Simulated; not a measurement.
## AlN (F-43m): Bi_Al, q = 0

How does the lattice of AlN (F-43m) respond to Bi_Al at charge 0, and which states lie at the filling edge? The model is a cell of 54 host atoms with 1 Al taken out and 1 Bi put in.

Calculated with an electronic-structure code; plane-wave PAW DFT, r2SCAN; relaxation and single points of a defect supercell.

### 1. Set-up

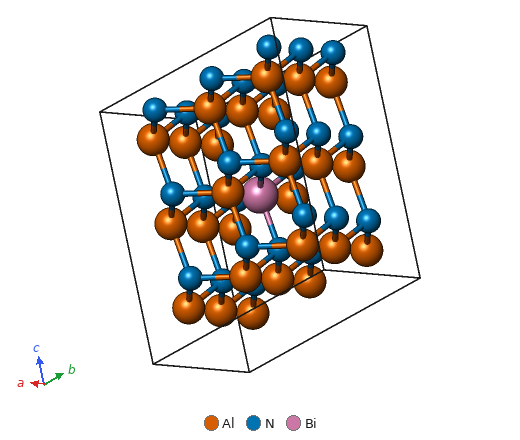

The starting structure, seen slightly off an axis (aluminium orange, nitrogen blue, bismuth pink).

The cell holds 54 atoms: 26 Al, 27 N and 1 Bi. Cell: a = 9.269 Å, b = 9.269 Å, c = 9.269 Å, α = 60.0°, β = 60.0°, γ = 60.0°. It derives from AlN (space group F-43m). Nearest the centre at fractional (0.333, 0.667, 0.667): Bi35 at 0.00 Å, N34 at 1.89 Å, N30 at 1.89 Å, N18 at 1.89 Å, N36 at 1.89 Å, Al23 at 3.09 Å, Al31 at 3.09 Å, Al5 at 3.09 Å.

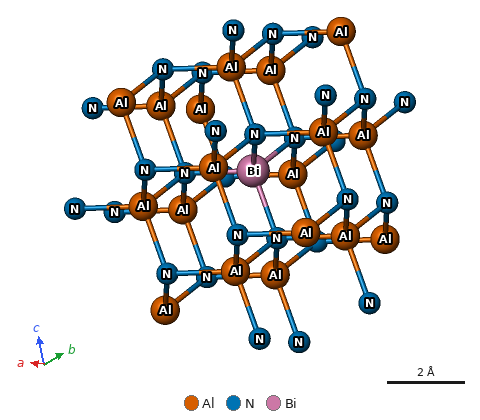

The atoms within 5 Å of the centre.

Structure file:

```xyz
54
Lattice="0.0000 6.5542 6.5542 6.5542 0.0000 6.5542 6.5542 6.5542 0.0000" Properties=species:S:1:pos:R:3 pbc="T T T"
Al    0.0000    0.0000    0.0000
N     1.0924    1.0924    1.0924
Al    2.1847    2.1847    0.0000
N     3.2771    3.2771    1.0924
Al    4.3695    4.3695    0.0000
N     5.4618    5.4618    1.0924
Al    2.1847    0.0000    2.1847
N     3.2771    1.0924    3.2771
Al    4.3695    2.1847    2.1847
N     5.4618    3.2771    3.2771
Al    6.5542    4.3695    2.1847
N     7.6466    5.4618    3.2771
Al    4.3695    0.0000    4.3695
N     5.4618    1.0924    5.4618
Al    6.5542    2.1847    4.3695
N     7.6466    3.2771    5.4618
Al    8.7389    4.3695    4.3695
N     9.8313    5.4618    5.4618
Al    0.0000    2.1847    2.1847
N     1.0924    3.2771    3.2771
Al    2.1847    4.3695    2.1847
N     3.2771    5.4618    3.2771
Al    4.3695    6.5542    2.1847
N     5.4618    7.6466    3.2771
Al    2.1847    2.1847    4.3695
N     3.2771    3.2771    5.4618
Al    4.3695    4.3695    4.3695
N     5.4618    5.4618    5.4618
Al    6.5542    6.5542    4.3695
N     7.6466    7.6466    5.4618
Al    4.3695    2.1847    6.5542
N     5.4618    3.2771    7.6466
Al    6.5542    4.3695    6.5542
N     7.6466    5.4618    7.6466
Bi    8.7389    6.5542    6.5542
N     9.8313    7.6466    7.6466
Al    0.0000    4.3695    4.3695
N     1.0924    5.4618    5.4618
Al    2.1847    6.5542    4.3695
N     3.2771    7.6466    5.4618
Al    4.3695    8.7389    4.3695
N     5.4618    9.8313    5.4618
Al    2.1847    4.3695    6.5542
N     3.2771    5.4618    7.6466
Al    4.3695    6.5542    6.5542
N     5.4618    7.6466    7.6466
Al    6.5542    8.7389    6.5542
N     7.6466    9.8313    7.6466
Al    4.3695    4.3695    8.7389
N     5.4618    5.4618    9.8313
Al    6.5542    6.5542    8.7389
N     7.6466    7.6466    9.8313
Al    8.7389    8.7389    8.7389
N     9.8313    9.8313    9.8313
```

Screening for the image-charge correction: ε∞ = 4.64, ε0 = 8.51, computed on the host (DFPT, PBEsol, on the r2SCAN cell), and a cell off the functional's own equilibrium shifts the ionic part.

The cell's shortest repeat is 9.3 Å.

### 2. Relaxation, r2SCAN

Random displacements of about 0.05 Å break the site symmetry at the start, so that the relaxation can reach a distorted minimum if there is one. Forces are taken at one point at (¼, ¼, ¼).

The input, q0.relax/input.yaml:

```yaml
crystal:
  lattice:
    - [0.0, 6.55418986, 6.55418986]
    - [6.55418986, 0.0, 6.55418986]
    - [6.55418986, 6.55418986, 0.0]
  atoms:
    - { symbol: Al, position: [0.0, 0.0, 0.0] }
    - { symbol: "N", position: [0.08333333, 0.08333333, 0.08333333] }
    - { symbol: Al, position: [0.0, 0.0, 0.33333333] }
    - { symbol: "N", position: [0.08333333, 0.08333333, 0.41666667] }
    - { symbol: Al, position: [0.0, 0.0, 0.66666667] }
    - { symbol: "N", position: [0.08333333, 0.08333333, 0.75] }
    - { symbol: Al, position: [0.0, 0.33333333, 0.0] }
    - { symbol: "N", position: [0.08333333, 0.41666667, 0.08333333] }
    - { symbol: Al, position: [0.0, 0.33333333, 0.33333333] }
    - { symbol: "N", position: [0.08333333, 0.41666667, 0.41666667] }
    - { symbol: Al, position: [0.0, 0.33333333, 0.66666667] }
    - { symbol: "N", position: [0.08333333, 0.41666667, 0.75] }
    - { symbol: Al, position: [0.0, 0.66666667, 0.0] }
    - { symbol: "N", position: [0.08333333, 0.75, 0.08333333] }
    - { symbol: Al, position: [0.0, 0.66666667, 0.33333333] }
    - { symbol: "N", position: [0.08333333, 0.75, 0.41666667] }
    - { symbol: Al, position: [0.0, 0.66666667, 0.66666667] }
    - { symbol: "N", position: [0.08333333, 0.75, 0.75] }
    - { symbol: Al, position: [0.33333333, 0.0, 0.0] }
    - { symbol: "N", position: [0.41666667, 0.08333333, 0.08333333] }
    - { symbol: Al, position: [0.33333333, 0.0, 0.33333333] }
    - { symbol: "N", position: [0.41666667, 0.08333333, 0.41666667] }
    - { symbol: Al, position: [0.33333333, 0.0, 0.66666667] }
    - { symbol: "N", position: [0.41666667, 0.08333333, 0.75] }
    - { symbol: Al, position: [0.33333333, 0.33333333, 0.0] }
    - { symbol: "N", position: [0.41666667, 0.41666667, 0.08333333] }
    - { symbol: Al, position: [0.33333333, 0.33333333, 0.33333333] }
    - { symbol: "N", position: [0.41666667, 0.41666667, 0.41666667] }
    - { symbol: Al, position: [0.33333333, 0.33333333, 0.66666667] }
    - { symbol: "N", position: [0.41666667, 0.41666667, 0.75] }
    - { symbol: Al, position: [0.33333333, 0.66666667, 0.0] }
    - { symbol: "N", position: [0.41666667, 0.75, 0.08333333] }
    - { symbol: Al, position: [0.33333333, 0.66666667, 0.33333333] }
    - { symbol: "N", position: [0.41666667, 0.75, 0.41666667] }
    - { symbol: Bi, position: [0.33333333, 0.66666667, 0.66666667] }
    - { symbol: "N", position: [0.41666667, 0.75, 0.75] }
    - { symbol: Al, position: [0.66666667, 0.0, 0.0] }
    - { symbol: "N", position: [0.75, 0.08333333, 0.08333333] }
    - { symbol: Al, position: [0.66666667, 0.0, 0.33333333] }
    - { symbol: "N", position: [0.75, 0.08333333, 0.41666667] }
    - { symbol: Al, position: [0.66666667, 0.0, 0.66666667] }
    - { symbol: "N", position: [0.75, 0.08333333, 0.75] }
    - { symbol: Al, position: [0.66666667, 0.33333333, 0.0] }
    - { symbol: "N", position: [0.75, 0.41666667, 0.08333333] }
    - { symbol: Al, position: [0.66666667, 0.33333333, 0.33333333] }
    - { symbol: "N", position: [0.75, 0.41666667, 0.41666667] }
    - { symbol: Al, position: [0.66666667, 0.33333333, 0.66666667] }
    - { symbol: "N", position: [0.75, 0.41666667, 0.75] }
    - { symbol: Al, position: [0.66666667, 0.66666667, 0.0] }
    - { symbol: "N", position: [0.75, 0.75, 0.08333333] }
    - { symbol: Al, position: [0.66666667, 0.66666667, 0.33333333] }
    - { symbol: "N", position: [0.75, 0.75, 0.41666667] }
    - { symbol: Al, position: [0.66666667, 0.66666667, 0.66666667] }
    - { symbol: "N", position: [0.75, 0.75, 0.75] }
  host:
    repeats: [3, 3, 3]
    atoms:
      - { symbol: Al, position: [0.0, 0.0, 0.0] }
      - { symbol: "N", position: [0.25, 0.25, 0.25] }
basis:
  ecutwfc: 500
  xc_grid: 2
hamiltonian:
  xc: r2scan
  pseudopotentials: { kind: paw, paw: { folder: soft_1 } }
kpoints:
  mp_grid: { grid: [1, 1, 1], shift: [0.25, 0.25, 0.25] }
scf:
  occupations: { method: fixed }
  max_iter: 60
output:
  forces: true
  charged_corrections:
    epsilon: 4.64
    static_epsilon: 8.51
    defect_position: [0.333333, 0.666667, 0.666667]
relax:
  f_tol: 0.02
  max_steps: 80
  random_displacement: { amplitude: 0.05, seed: 8692 }
checkpoint:
  write: "../q0.relax.run"
  compress: false
  write_wavefunctions: true
  write_every: 100000
```

On the command line:

```
$ dft run input.yaml --threads 4 --pin off --max-ram 7536MiB --backend cpu --events-out ev --progress --plain --runs-dir out
```

Numbers of over 12 decimals in the logs are rounded to 6 here.

The log of the run:

```text
[... repeated set-up lines and file paths are left out, and long positions are rounded to six places ...]
Engine: dft, aarch64-unknown-linux-gnu
Pseudopotentials: kind: paw
Pseudopotential: Al, paw, valence charge 3, recommended cutoff 500 eV (meta_gga), soft_1/Al.paw
Pseudopotential: N, paw, valence charge 5, recommended cutoff 500 eV (meta_gga), soft_1/N.paw
Pseudopotential: Bi, paw, valence charge 15, recommended cutoff 500 eV (meta_gga), soft_1/Bi.paw
Functional definition: r2SCAN
  parameter k0 = 0.174
  parameter k1 = 0.065
  parameter a1 = 4.9479
  exchange = r2scan_x(k0 = k0, k1 = k1, a1 = a1)
  correlation = r2scan_c
Crystal: 54 atoms, lattice volume = 563.102 Å³
Basis set: ecut = 500 eV, 14331 PW (Γ), exchange–correlation on 144×144×144 points (8 copies of the dense FFT grid, shifted against one another)
Bands: 168, of which v1, the nominal top of the filled ones, is band 114 counted from 1 (113 counted from 0)
Symmetry: 1 space group operations
k-points: 1
Non-local potential: Al, projectors of the file, l = 0: 2, l = 1: 2, l = 2: 1
Non-local potential: N, projectors of the file, l = 0: 2, l = 1: 2, l = 2: 1
Non-local potential: Bi, projectors of the file, l = 0: 2, l = 1: 2, l = 2: 2, l = 3: 1
PAW form: soft (Blöchl's): semilocal exchange-correlation on the pseudo side does not see the compensation charge
PAW frozen core: Al, regenerated for the run's functional (the file was generated under x = pbe(κ = 0.804, μ = 0.219515), c = pbe(β = 0.066725))
PAW frozen core: N, regenerated for the run's functional (the file was generated under x = pbe(κ = 0.804, μ = 0.219515), c = pbe(β = 0.066725))
PAW frozen core: Bi, regenerated for the run's functional (the file was generated under x = pbe(κ = 0.804, μ = 0.219515), c = pbe(β = 0.066725))
PAW one-centre angular grid: Al, 302 points (default); XC on 160 Gauss nodes
PAW one-centre angular grid: N, 302 points (default); XC on 160 Gauss nodes
PAW one-centre angular grid: Bi, 590 points (default); XC on 160 Gauss nodes
Initial density: superposition of atomic densities (chi_scale 0.1, normalization cell, long waves kept (reshape's long-wave potential 0.13 eV rms))
Initial wavefunctions: pseudopotential atomic-orbital guess
Functional: x = r2scan, c = r2scan; τ floored in thin density (d = 2e-4 eV/Å³)
SCF iter   1: F=—  HF=-36953.244396 eV  |F-HF|=—  |Δ(HF+E_count)|=         —  Δρ=1.37e-1  dr2=1.30e2  dr2_τ=1.53e1  ethr=3.10e-3  ⟨swp⟩=5.0  Hψ=577  notcnv=0  defer=50
preconditioner: auto → Resta (q_TF=auto, 2.347 Å⁻¹)  ε∞=3.3  [insulator: Δε(μ)=1.764 eV  Ē_g=15.304 eV  n_scr=112 (ndim 8)  ℏωp=23.1 eV  f_vac=0.000  ε∞_Penn≈3.3]
SCF iter   2: F=—  HF=-36921.189251 eV  |F-HF|=—  |Δ(HF+E_count)|=    3.21e1  Δρ=4.71e-2  dr2=8.66e0  dr2_τ=2.83e0  ethr=3.10e-3  ⟨swp⟩=3.0  Hψ=348  notcnv=0  defer=51
SCF iter   3: F=—  HF=-36923.635424 eV  |F-HF|=—  |Δ(HF+E_count)|=    2.45e0  Δρ=2.41e-2  dr2=2.06e0  dr2_τ=1.13e-1  ethr=3.10e-3  ⟨swp⟩=3.0  Hψ=206  notcnv=0  defer=51
SCF iter   4: F=—  HF=-36923.926951 eV  |F-HF|=—  |Δ(HF+E_count)|=   2.92e-1  Δρ=2.68e-3  dr2=3.54e-2  dr2_τ=4.77e-3  ethr=9.05e-4  ⟨swp⟩=3.0  Hψ=238  notcnv=0  defer=51
SCF iter   5: F=—  HF=-36923.926309 eV  |F-HF|=—  |Δ(HF+E_count)|=   6.42e-4  Δρ=1.21e-3  dr2=9.12e-3  dr2_τ=1.19e-3  ethr=1.55e-5  ⟨swp⟩=3.0  Hψ=234  notcnv=0  defer=52
SCF iter   6: F=—  HF=-36923.925318 eV  |F-HF|=—  |Δ(HF+E_count)|=   9.91e-4  Δρ=2.61e-4  dr2=4.43e-4  dr2_τ=2.39e-5  ethr=4.00e-6  ⟨swp⟩=2.0  Hψ=213  notcnv=0  defer=52
SCF iter   7: F=—  HF=-36923.925470 eV  |F-HF|=—  |Δ(HF+E_count)|=   1.52e-4  Δρ=1.11e-4  dr2=7.25e-5  dr2_τ=9.85e-6  ethr=1.94e-7  ⟨swp⟩=2.0  Hψ=232  notcnv=0  defer=52
SCF iter   8: F=-36923.925460 eV  HF=-36923.925461 eV  |F-HF|=9.31e-7  |Δ(HF+E_count)|=   9.29e-6  Δρ=2.76e-5  dr2=4.20e-6  dr2_τ=4.43e-7  ethr=4.39e-9  ⟨swp⟩=4.0  Hψ=627  notcnv=0
SCF 1 converged in 8 iterations: F = -36923.925460 eV  dr2 = 4.20e-6
  greatest PAW one-centre occupation: 0.989 electrons in one spin orbital (limit 2), on the Bi atom at site 34 (counted from 0), in its partial waves of l = 2
relax step   1: F+E_penalty+E_count = -36923.92545991 eV  Δ(F+E_penalty+E_count) = +0.000e0 eV  max|allowed force component| = 5.701e0 eV/Å  Δτ_max = 0.0000 Å  (8 SCF iters, dr2 threshold 1.00e-5 eV, accepted)
[... the SCF cycles and remarks between the steps are left out from here to the last step ...]
relax step   2: F+E_penalty+E_count = -36928.89523929 eV  Δ(F+E_penalty+E_count) = -4.970e0 eV  max|allowed force component| = 2.071e0 eV/Å  Δτ_max = 0.1961 Å  (7 SCF iters, dr2 threshold 1.00e-4 eV, accepted)
relax step   3: F+E_penalty+E_count = -36929.98873457 eV  Δ(F+E_penalty+E_count) = -1.093e0 eV  max|allowed force component| = 6.283e-1 eV/Å  Δτ_max = 0.1742 Å  (6 SCF iters, dr2 threshold 1.00e-4 eV, accepted)
relax step   4: F+E_penalty+E_count = -36929.98300511 eV  Δ(F+E_penalty+E_count) = +5.729e-3 eV  max|allowed force component| = 1.113e0 eV/Å  Δτ_max = 0.2000 Å  (6 SCF iters, dr2 threshold 3.63e-5 eV, rejected (line search))
relax step   5: F+E_penalty+E_count = -36930.11178030 eV  Δ(F+E_penalty+E_count) = -1.230e-1 eV  max|allowed force component| = 1.532e-1 eV/Å  Δτ_max = 0.0660 Å  (9 SCF iters, accepted)
relax step   6: F+E_penalty+E_count = -36930.11272081 eV  Δ(F+E_penalty+E_count) = -9.405e-4 eV  max|allowed force component| = 1.047e-1 eV/Å  Δτ_max = 0.0439 Å  (6 SCF iters, dr2 threshold 1.47e-6 eV, accepted)
relax step   7: F+E_penalty+E_count = -36930.11565223 eV  Δ(F+E_penalty+E_count) = -2.931e-3 eV  max|allowed force component| = 1.802e-2 eV/Å  Δτ_max = 0.0248 Å  (6 SCF iters, dr2 threshold 6.85e-7 eV, accepted)
iter 1 solved again at ethr=5.61e-11 eV; its pass at ethr=3.10e-3 eV (dr2=1.28e-7 eV) is discarded
SCF iter   1: F=—  HF=-36930.115652 eV  |F-HF|=—  |Δ(HF+E_count)|=         —  Δρ=5.50e-6  dr2=1.28e-7  dr2_τ=1.73e-8  ethr=5.61e-11  ⟨swp⟩=1.0  Hψ=395  notcnv=0  defer=47
SCF iter   2: F=-36930.115652 eV  HF=-36930.115652 eV  |F-HF|=1.53e-8  |Δ(HF+E_count)|=   6.66e-9  Δρ=2.28e-6  dr2=1.75e-8  dr2_τ=3.40e-9  ethr=4.39e-11  ⟨swp⟩=2.0  Hψ=452  notcnv=0
SCF 8 converged in 2 iterations: F = -36930.115652 eV  dr2 = 1.75e-8
relax step   8: F+E_penalty+E_count = -36930.11565229 eV  Δ(F+E_penalty+E_count) = -5.524e-8 eV  max|allowed force component| = 1.802e-2 eV/Å  Δτ_max = 0.0000 Å  (2 SCF iters, accepted)
NSCF: frozen V_eff on 1 k-points
the band table was solved once a step of the walk had ended and its energy, with any forces and stress, was formed, with the checks that follow a solve (935 applications of the Hamiltonian). They found nothing against the state; [...]
iter 1 solved again at ethr=7.70e-12 eV; its pass at ethr=3.10e-3 eV (dr2=1.75e-8 eV) is discarded
SCF iter   1: F=—  HF=-36930.115652 eV  |F-HF|=—  |Δ(HF+E_count)|=         —  Δρ=2.28e-6  dr2=1.75e-8  dr2_τ=3.39e-9  ethr=7.70e-12  ⟨swp⟩=1.0  Hψ=470  notcnv=0
SCF iter   2: F=-36930.115652 eV  HF=-36930.115652 eV  |F-HF|=6.50e-9  |Δ(HF+E_count)|=   1.08e-8  Δρ=1.37e-6  dr2=7.06e-9  dr2_τ=2.83e-10  ethr=7.67e-12  ⟨swp⟩=3.0  Hψ=368  notcnv=0
SCF 9 converged in 2 iterations: F = -36930.115652 eV  dr2 = 7.06e-9
NSCF: frozen V_eff on 1 k-points
the band table was solved once a step of the walk had ended and its energy, with any forces and stress, was formed, with the checks that follow a solve (644 applications of the Hamiltonian). They found nothing against the state; [...]
SCF converged after 2 iterations
Free energy (F): -36930.115652 eV
Harris-Foulkes:  -36930.115652 eV  (|F-HF|=6.50e-9)
Internal energy: -36930.115652 eV  (E = F + TS)
E sigma→0 (E₀):  -36930.115652 eV
Fermi energy:    9.757041 eV
--- Per-component energies (eV) ---
  E_band       = 285.812432
  E_kinetic    = 4520.657925
  E_local      = -7194.047944  (includes V_loc(G=0)·N_el)
  E_nonlocal   = 1582.040196
  E_hartree    = 2734.088086
  E_xc         = -2714.130838
  E_vxc        = -3303.758565  (∫ρ·V_xc dr)
  E_paw        = -26549.141298  (= ΣΔE_a)
  E_vpaw       = -965.020089  (= ΣTr[D̂ρ^β])
  E_aug_tail   = -0.000045  (compensation charges beyond the density's cutoff)
  E_vtau       = 177.764966  (kinetic-family band-sum trace: ∫τ·v_τ [+ j·A + Jᵃ·Aᵃ] dr)
  E_ewald      = -9308.096036
  E_core_change = -1.485699  (= ΣΔE_core)
  E_smearing   = -0.000000  (= −TS)
  E_closure    = -0.000000  (closes the sum)
  Σ components = -36930.115652   (vs F -36930.115652, Δ=0.00e0)
--- Forces (eV/Å), atoms counted from 1 ---
  atom   1  Al     0.00520584     0.00201009     0.00347384
  atom   2  N      0.00131197    -0.00218799    -0.00215485
  [... 2 atoms left out ...]
  atom   5  Al     0.00068300     0.00183330    -0.00029968
  [... 7 atoms left out ...]
  atom  13  Al     0.00211204     0.00016045     0.00005134
  [... 4 atoms left out ...]
  atom  18  N     -0.00973954    -0.00235191    -0.00110084
  [... 4 atoms left out ...]
  atom  23  Al     0.00854678     0.00844890     0.00525700
  [... 6 atoms left out ...]
  atom  30  N     -0.00406893    -0.00436831    -0.00691189
  atom  31  Al     0.01132221     0.00923516     0.00815525
  [... 2 atoms left out ...]
  atom  34  N     -0.00233202    -0.00595722    -0.01136929
  atom  35  Bi    -0.00706836    -0.01795524    -0.00748729
  atom  36  N      0.00221348    -0.00024911    -0.00265655
  [... 16 atoms left out ...]
  atom  53  Al     0.00673522     0.01067132     0.00776025
  [... 1 atom left out ...]
  max |Σ_I F_I| component: 1.95e-2 eV/Å
--- Band table (eV) ---
  k-point 0: bands = ["-14.3990", "-14.3786", "-14.3782", "-14.2623", [... 160 left out ...] "18.7051", "19.0330", "19.0332", "19.0680"]
--- Relaxed structure (8 steps of the walk, 7 accepted, 0 SCFs on fresh bases) ---
  F+E_penalty+E_count = -36930.11565229 eV   max|allowed force component| = 1.802e-2 eV/Å
  atoms:
    - { symbol: Al, position: [-0.000676, -0.000399, 0.000801] }
    - { symbol: N, position: [0.083223, 0.083156, 0.084391] }
    [... 2 atoms left out ...]
    - { symbol: Al, position: [-0.008186, 0.005648, 0.668704] }
    [... 7 atoms left out ...]
    - { symbol: Al, position: [-0.008165, 0.667470, 0.006874] }
    [... 4 atoms left out ...]
    - { symbol: N, position: [0.037005, 0.766168, 0.767414] }
    [... 4 atoms left out ...]
    - { symbol: Al, position: [0.332774, 0.004491, 0.667309] }
    [... 6 atoms left out ...]
    - { symbol: N, position: [0.432783, 0.370533, 0.767341] }
    - { symbol: Al, position: [0.332759, 0.666119, 0.005643] }
    [... 2 atoms left out ...]
    - { symbol: N, position: [0.432835, 0.766116, 0.371704] }
    - { symbol: Bi, position: [0.330443, 0.663833, 0.665095] }
    - { symbol: N, position: [0.427871, 0.761228, 0.762393] }
    [... 16 atoms left out ...]
    - { symbol: Al, position: [0.671088, 0.666137, 0.667310] }
    [... 1 atom left out ...]
```

Elapsed: 71 s, on 4 threads of Arm Neoverse V1, shared host; peak memory 1.2 GiB; 4.5 min of CPU time.

The steps of the relaxation:

```
step  energy less that of the first step (eV)  largest force component (eV/Å)
   1                                   0.0000                          5.7008
   2                                  -4.9698                          2.0714
   3                                  -6.0633                          0.6283
   4                                  -6.0575                          1.1130
   5                                  -6.1863                          0.1532
   6                                  -6.1873                          0.1047
   7                                  -6.1902                          0.0180
   8                                  -6.1902                          0.0180
```

Relaxation step 4 was tried and not accepted.

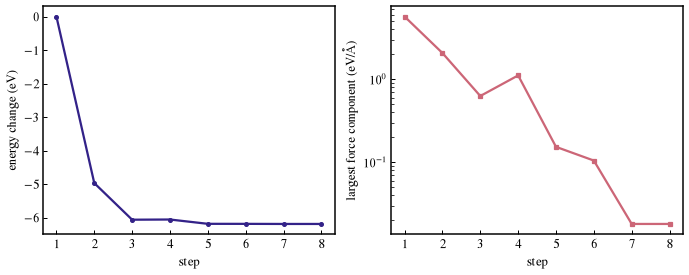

Energy and largest force along the relaxation.

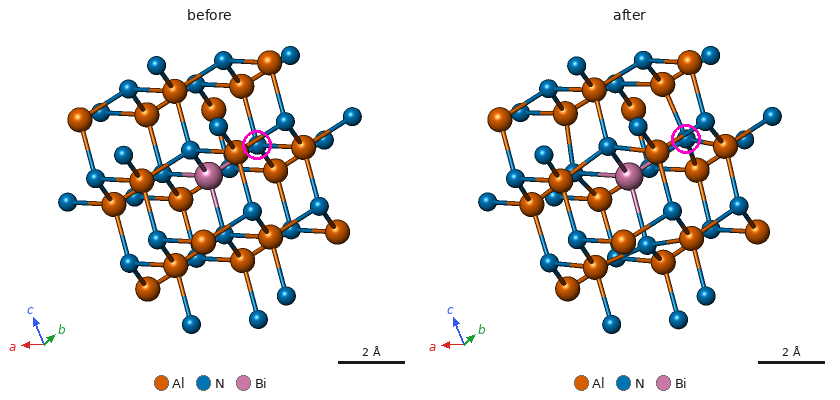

Before and after: the atoms that start within 5 Å of the centre. N18, which moves most, is ringed if it is among them.

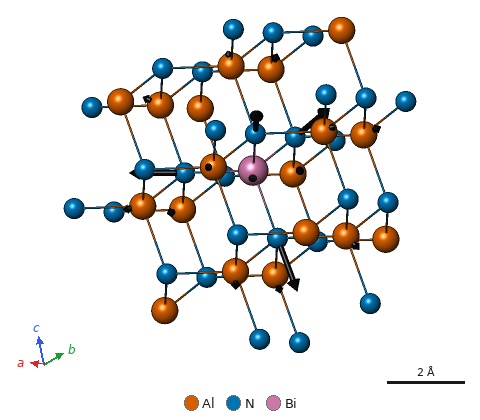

Displacements in the relaxation from the typed sites near the centre, exaggerated, the mean shift taken out; the longest in the cell stands for 0.35 Å.

The atoms that moved most (Å, from the sites as typed, ahead of the random displacement, the mean shift of all atoms taken out):

```
atom      dx      dy      dz  length
 N18   0.217  -0.192  -0.192   0.348
 N34  -0.192  -0.191   0.217   0.347
 N30  -0.191   0.217  -0.191   0.347
 N36   0.152   0.152   0.153   0.264
Al25  -0.011   0.048  -0.043   0.065
 Al5   0.048  -0.043  -0.011   0.065
Al51  -0.043  -0.011   0.048   0.065
Al13   0.048  -0.011  -0.043   0.065
```

The largest force component ends at 0.0180 eV/Å, within the tolerance of 0.02 eV/Å. The energy fell by 6.19 eV, counted from the randomly displaced start.

Neighbours of Bi35 at the end:

```
atom  distance (Å)
 N36         2.211
 N30         2.221
 N34         2.222
 N18         2.222
Al29         3.103
Al17         3.103
Al33         3.103
Al13         3.154
Al21         3.154
Al25         3.154
 Al5         3.154
Al47         3.154
Al51         3.154
Al31         3.178
Al53         3.179
Al23         3.179
```

(Part 1 of 2 ends here.)

[Logs are printed without paths, hosts, clocks, repeated set-up lines and the standing remarks that a program may print on its own settings, such as how far it seeks lower states.]

[Hosts, paths, dates, database ids (printed as entryN), source tags and the programs' standing remarks are cut or masked in the printed files.]

[A defect's name tells the site on which it was built; relaxed atoms can leave that site.]

[For some hosts the program warned that the k-mesh of the response run may be too coarse for force constants and the static dielectric constant; such warnings are not shown here.]
